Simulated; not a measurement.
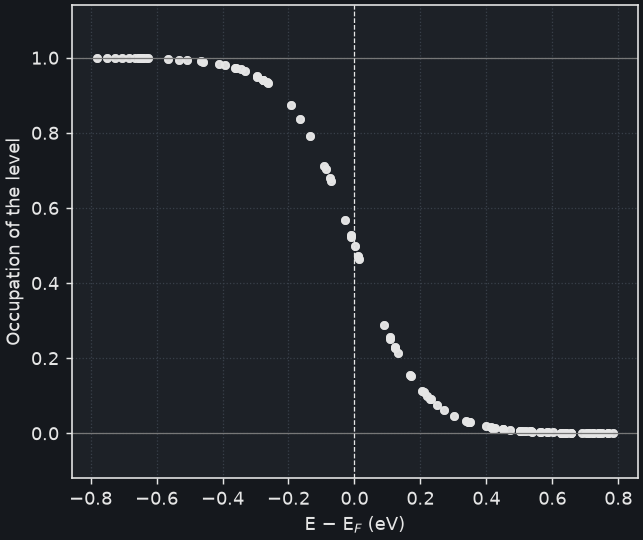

Occupations of the one-electron levels of the k mesh against their energy, from a run on GdIn5Rh, space group P4/mmm, 14 atoms in the cell, with the program.

Question: Name the smearing function and its width.

Answer: Fermi-Dirac smearing with a width of 0.1 eV. The occupations stay between 0 and 1 and have long exponential tails; the slope at the Fermi level is 1/(4 × width).

The run behind this (14 atoms in its input) took 20 min of wall time on one thread of Arm Neoverse V1. The host was shared, and the program was a development build.
